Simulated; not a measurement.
Sb: single-point calculation

The run: single-point calculation of Sb (R-3m, 2 atoms in the cell). Method and program: DFT PBE, scalar-relativistic, plane waves, PAW, no spin polarisation.

The structure derives from an entry of the Crystallography Open Database. It belongs to a series of runs on one base structure; here: strain +0.050 along x and y, -0.025 along z, atoms carried along.

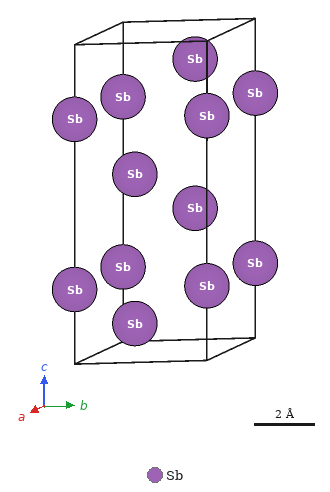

*The structure (spheres-only view of the cell 3 times as large as that of the calculation, set on its symmetry axes, seen slightly off an axis). An atom can appear more than once, as a periodic image.*

The input:
```yaml
crystal:
  lattice:
    - [2.2581303486, 1.3037321646, 3.6504]
    - [-2.2581303486, 1.3037321646, 3.6504]
    - [0.0, -2.6074643292, 3.6504]
  atoms:
    - { symbol: Sb, position: [0.23364, 0.23364, 0.23364] }
    - { symbol: Sb, position: [0.76636, 0.76636, 0.76636] }
basis:
  ecutwfc: 420
kpoints:
  mp_grid: { grid: [12, 12, 12] }
hamiltonian:
  xc: pbe
scf:
  occupations: { method: gaussian, width: 0.15 }
output:
  forces: true
  stress: true
  eigenvalues: true
  write_density: true
  write_potential: true
  elf: true
  volumetric_format: npy
```

Run on 1 thread of Arm Neoverse V2, 24 GiB of memory available, shared host.

Launch command:
```bash
dft run input.yaml --threads 1 --pin off --max-ram 2560MiB --backend cpu --events-out ev --progress --plain --runs-dir out
```

Output:
```
Engine: dft, aarch64-unknown-linux-gnu
Pseudopotentials: kind: paw
Pseudopotential: Sb, paw, valence charge 15, recommended cutoff 420 eV (normal), Sb.paw
Functional definition: PBE
  parameter kappa = 0.804
  parameter beta = 0.06672455060314922
  exchange = pbe_x(kappa = kappa, mu = beta*pi^2/3)
  correlation = pbe_c(beta = beta)
Crystal: 2 atoms, lattice volume = 64.481 Å³
Basis set: ecut = 420 eV, 1243 PW (Γ), exchange–correlation on 60×60×60 points (8 copies of the dense FFT grid, shifted against one another)
Bands: 19, of which v1, the nominal top of the filled ones, is band 15 counted from 1 (14 counted from 0)
Symmetry: 12 space group operations
Space group: R-3m (ITA 166), of the structure as read, at distance tolerance 4.0e-5 Å
k-points: 189 of 1728
Non-local potential: Sb, projectors of the file, l = 0: 2, l = 1: 2, l = 2: 2, l = 3: 2
PAW form: soft (Blöchl's): semilocal exchange-correlation on the pseudo side does not see the compensation charge
PAW one-centre angular grid: Sb, 590 points (default); XC on 64 Gauss nodes
Initial density: superposition of atomic densities (neutral atoms: chi_scale 0, normalization atom), corrected by the library's trained network
Initial wavefunctions: pseudopotential atomic-orbital guess
Functional: x = pbe(κ = 0.804, μ = 0.2195149727645171), c = pbe(β = 0.06672455060314922)
SCF iter   1: F=—  HF=-12968.942932 eV  |F-HF|=—  |Δ(HF+E_count)|=         —  Δρ=1.68e-3  dr2=2.05e-3  ethr=1.77e-3  ⟨swp⟩=5.9  Hψ=17875  notcnv=0
preconditioner: auto → Kerker (q_TF=auto, 2.402 Å⁻¹)  [metal: Δε(μ)=0.091 eV  Ē_g=8.323 eV  σ=0.150 eV  W_gap=0.32  n_scr=14 (ndim 8)  ℏωp=14.6 eV  f_vac=0.004  D(μ)=0.20/eV (n_scr^D=0)]
SCF iter   2: F=—  HF=-12968.941216 eV  |F-HF|=—  |Δ(HF+E_count)|=   1.72e-3  Δρ=9.09e-4  dr2=4.91e-4  ethr=6.84e-6  ⟨swp⟩=2.4  Hψ=7985  notcnv=0
SCF iter   3: F=—  HF=-12968.941279 eV  |F-HF|=—  |Δ(HF+E_count)|=   6.29e-5  Δρ=3.18e-4  dr2=5.41e-5  ethr=1.64e-6  ⟨swp⟩=2.7  Hψ=6205  notcnv=0
SCF iter   4: F=—  HF=-12968.941279 eV  |F-HF|=—  |Δ(HF+E_count)|=   4.31e-7  Δρ=1.13e-4  dr2=7.57e-6  ethr=1.80e-7  ⟨swp⟩=3.0  Hψ=6454  notcnv=0
SCF iter   5: F=—  HF=-12968.941280 eV  |F-HF|=—  |Δ(HF+E_count)|=   1.44e-6  Δρ=2.24e-5  dr2=5.28e-7  ethr=2.52e-8  ⟨swp⟩=2.0  Hψ=6430  notcnv=0
SCF iter   6: F=-12968.941281 eV  HF=-12968.941281 eV  |F-HF|=2.31e-8  |Δ(HF+E_count)|=   4.16e-7  Δρ=7.61e-6  dr2=5.04e-8  ethr=3.33e-10  ⟨swp⟩=10.9  Hψ=26126  notcnv=0
SCF 1 converged in 6 iterations: F = -12968.941281 eV  dr2 = 5.04e-8
  greatest PAW one-centre occupation: 0.996 electrons in one spin orbital (limit 2), on the Sb atom at site 1 (counted from 0), in its partial waves of l = 2
```

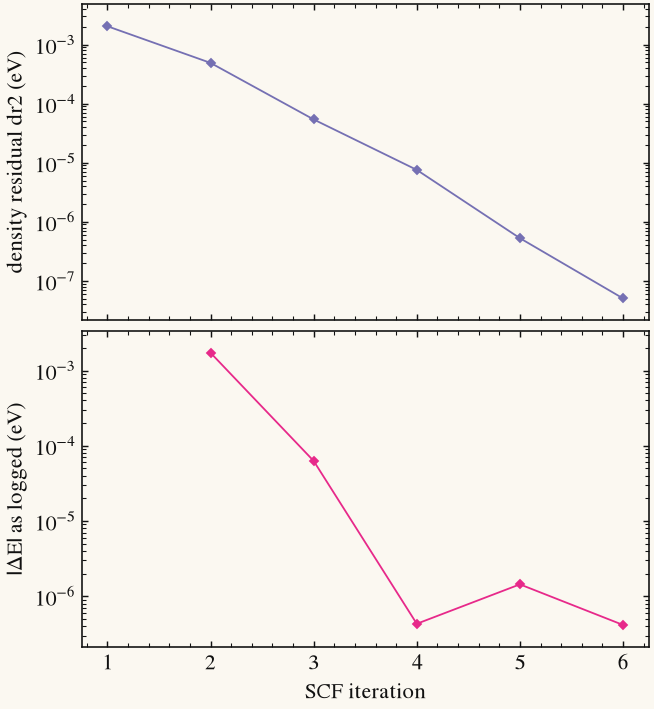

*Convergence of the self-consistent field: density residual dr2 and size of the energy change against the SCF iteration.*

The residual falls at every step.

```
SCF converged after 6 iterations
Free energy (F): -12968.941281 eV
Harris-Foulkes:  -12968.941281 eV  (|F-HF|=2.31e-8)
Internal energy: -12968.938953 eV  (E = F + TS)
E sigma→0 (E₀):  -12968.940117 eV
Entropy (-TS):   -0.002328 eV (-1.164 meV/atom)
Fermi energy:    8.889717 eV
--- Per-component energies (eV) ---
  E_band       = -364.207902
  E_kinetic    = 411.980725
  E_local      = -3285.346593  (includes V_loc(G=0)·N_el)
  E_nonlocal   = 723.802024
  E_hartree    = 1482.283741
  E_xc         = -276.026242
  E_vxc        = -191.309249  (∫ρ·V_xc dr)
  E_paw        = -9150.133607  (= ΣΔE_a)
  E_vpaw       = -987.902852  (= ΣTr[D̂ρ^β])
  E_aug_tail   = -0.000003  (compensation charges beyond the density's cutoff)
  E_ewald      = -2875.498998
  E_smearing   = -0.002328  (= −TS)
  E_closure    = 0.000000  (closes the sum)
  Σ components = -12968.941281   (vs F -12968.941281, Δ=0.00e0)
--- Forces (eV/Å), atoms counted from 1 ---
  atom   1  Sb    -0.00000000    -0.00000000     0.00105085
  atom   2  Sb     0.00000000     0.00000000    -0.00105085
  max |Σ_I F_I| component: 9.25e-18 eV/Å
--- Stress (GPa, compression-positive) ---
       -2.394529      -0.000000      -0.000000
       -0.000000      -2.394529       0.000000
       -0.000000       0.000000       0.685778
  P = ⅓ Tr σ = -1.3678 GPa (-13.678 kbar)
--- Band table (eV; the first three rows and the last of 189) ---
  k-point 0: bands = ["-20.2436", "-20.2436", "-20.1790", "-20.1790", "-20.1489", "-20.0908", "-20.0908", "-20.0840", "-20.0247", "-20.0247", "-3.0850", "3.9820", "7.1945", "7.1945", "7.7012", "11.1855", "11.7733", "11.7733", "14.0033"]
  k-point 1: bands = ["-20.2414", "-20.2406", "-20.1777", "-20.1772", "-20.1476", "-20.0923", "-20.0918", "-20.0856", "-20.0276", "-20.0272", "-3.0156", "3.6782", "7.1943", "7.3428", "7.7197", "11.0725", "11.5871", "11.5937", "13.8358"]
  k-point 2: bands = ["-20.2351", "-20.2319", "-20.1741", "-20.1718", "-20.1440", "-20.0966", "-20.0949", "-20.0899", "-20.0357", "-20.0344", "-2.8081", "2.9510", "7.1994", "7.5587", "7.8403", "10.7244", "11.1085", "11.1651", "13.7161"]
  k-point 188: bands = ["-20.2012", "-20.2012", "-20.1622", "-20.1622", "-20.1312", "-20.1012", "-20.1012", "-20.1005", "-20.0719", "-20.0719", "-1.4527", "0.4694", "7.6605", "7.6605", "8.1053", "8.9743", "8.9743", "9.7131", "16.3482"]
```

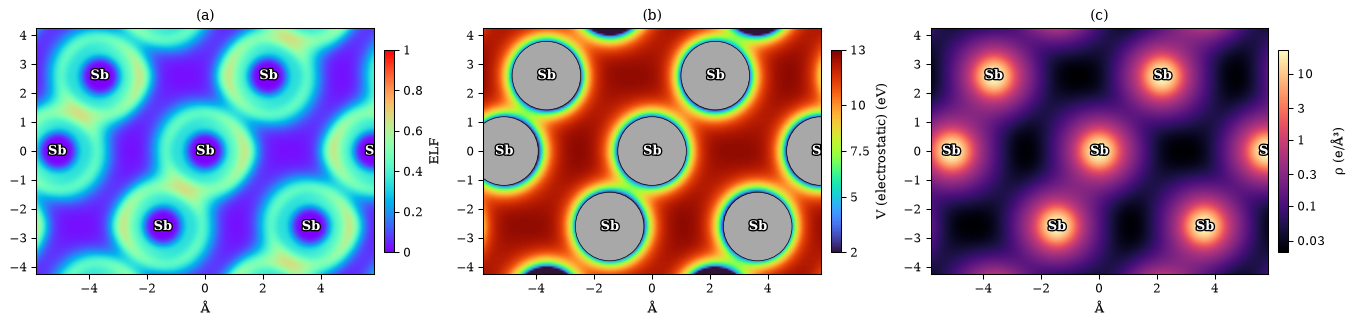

*(a) electron localisation function; (b) electrostatic potential (local pseudopotential plus Hartree) felt by an electron; (c) valence pseudo-density on the (110) plane of the conventional cell. Grey discs, where drawn, cover atomic cores.*

Sb–Sb (2.99 Å): ρ at the midpoint is about 0.31 e/Å³; the ELF peaks at about 0.65 between the atoms. Away from the nuclei the density in this plane falls to 0.02 e/Å³ at its lowest. Outside the cores the potential energy rises away from the atoms and is highest about 2.5 Å from the nearest atoms; outside the discs it spans about 10 eV, and its zero is arbitrary. In a PAW calculation such maps are meaningful between the atoms, not at the nuclei.

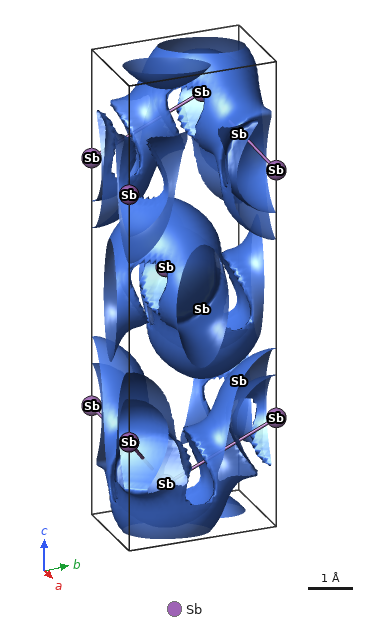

*Isosurface of the ELF at 0.45 (blue), seen slightly off an axis. Core shells and regions of very low density are left out. Sticks mark near contacts. The outline is the cell set on symmetry axes.*

Along the contacts the grid gives the following. Sb–Sb (2.99 Å): the ELF peaks at about 0.65 between the atoms.

Results in brief:

```tsv
quantity	value
outcome	converged
space group (tolerance 0.01 Å)	R-3m (166)
electrons treated	30
free energy	−12968.9413 eV
Fermi energy	8.890 eV
gap on the k-point mesh	none (metallic)
pressure	−1.37 GPa
largest force (length of the vector)	0.001 eV/Å
wall time	14 s
peak memory	0.43 GiB
```
